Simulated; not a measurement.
The input:

```
crystal:
  lattice:
    - [5.1260959497, 0.0, 0.0]
    - [0.0, 5.2021810367, 0.0]
    - [0.0, 0.0, 29.0269087171]
  atoms:
    - { symbol: O, position: [0.634792214, 0.2419181659, 0.2756063375] }
    - { symbol: O, position: [0.5361300047, 0.7580818341, 0.2831179084] }
    - { symbol: O, position: [0.1832406024, 0.3358219386, 0.3078692271] }
    - { symbol: Hf, position: [0.8445046142, 0.5424419734, 0.316897177] }
    - { symbol: Hf, position: [0.4118787138, 0.0424419734, 0.331964664] }
    - { symbol: O, position: [0.0731427257, 0.8358219386, 0.3409926139] }
    - { symbol: O, position: [0.7202533234, 0.2580818341, 0.3657439326] }
    - { symbol: O, position: [0.6215911141, 0.7419181659, 0.3732555036] }
    - { symbol: O, position: [0.2687017118, 0.1641780614, 0.3980068223] }
    - { symbol: Hf, position: [0.9299657236, 0.9575580266, 0.4070347722] }
    - { symbol: Hf, position: [0.4973398232, 0.4575580266, 0.4221022592] }
    - { symbol: O, position: [0.1586038351, 0.6641780614, 0.4311302091] }
    - { symbol: O, position: [0.8059421508, 0.2460644756, 0.4585304048] }
    - { symbol: O, position: [0.7067390629, 0.7615641028, 0.4669876561] }
    - { symbol: O, position: [0.3491442918, 0.3320972272, 0.489843088] }
    - { symbol: Hf, position: [0.017536824, 0.5413109571, 0.4960150977] }
    - { symbol: Hf, position: [0.5904579039, 0.0520260042, 0.5123072588] }
    - { symbol: O, position: [0.2455561648, 0.8350207947, 0.5243117966] }
    - { symbol: O, position: [0.8783700684, 0.2748950979, 0.5487631665] }
    - { symbol: O, position: [0.7865196878, 0.7638675764, 0.5591117587] }
    - { symbol: O, position: [0.4223972359, 0.1807702232, 0.580455873] }
    - { symbol: Hf, position: [0.1146507211, 0.9534605459, 0.5871486434] }
    - { symbol: Hf, position: [0.6193642493, 0.4853911014, 0.5981290165] }
    - { symbol: O, position: [0.3129571322, 0.6861992325, 0.6196041364] }
    - { symbol: O, position: [0.0114938612, 0.5258184532, 0.7374155105] }
    - { symbol: O, position: [0.1612267654, 0.591835946, 0.7005910587] }
    - { symbol: O, position: [0.2138039266, 0.8198298892, 0.6933288317] }
basis:
  ecutwfc: 420
kpoints:
  mp_grid: { grid: [3, 3, 1] }
hamiltonian:
  xc: pbe
  dispersion: d3bj
scf:
  occupations: { method: gaussian, width: 0.05 }
output:
  forces: true
  eigenvalues: true
  write_density: true
  write_potential: true
  elf: true
  volumetric_format: npy
relax:
  adjacent_minimum: "off"
  f_tol: 0.04
  max_steps: 100
  constraints: [{ sites: [0, 1, 2, 3, 4, 5, 6, 7, 8, 9, 10, 11] }]
efield:
  axis: 3
  dipole_correction: true
  ramp_width: 0.04
```

Command:
```bash
dft run input.yaml --threads 4 --pin off --max-ram 10240MiB --backend cpu --events-out ev --progress --plain --runs-dir out
```

What does the potential across the slab give for the work function?

The work function is 6.69 eV at the right face and 8.20 eV at the left. The vacuum level is 1.50 eV higher at the left than at the right, so the slab carries a dipole along its normal; the ramp in the vacuum, at or near the edge of the plot, is the dipole correction that keeps each side flat. The outermost atoms are 11.5 Å apart, which leaves 17.6 Å of vacuum in a cell 29.0 Å high.

The run may have settled in a state above the lowest, so this need not be the ground state. Spin-orbit coupling is left out, which matters for Hf.

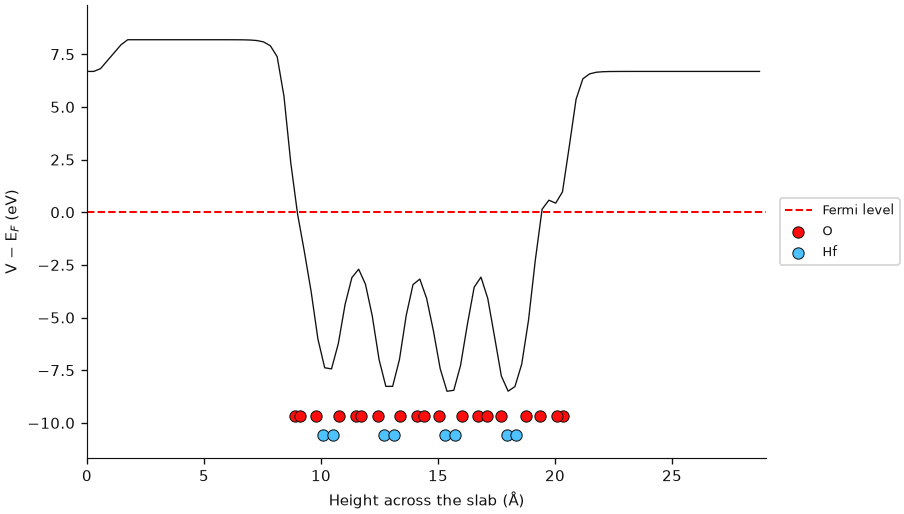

Plane-averaged electrostatic potential energy of an electron across the slab; circles at the bottom mark the heights of the atoms (positions after relaxation).

Cost: the PBE+D3(BJ) relaxation behind this (27 atoms in its input) took 18 min on 4 threads of Intel Xeon 6975P-C (Granite Rapids), with a peak memory of 3.2 GiB. The host was shared, so the time is rough. The program was a development build.
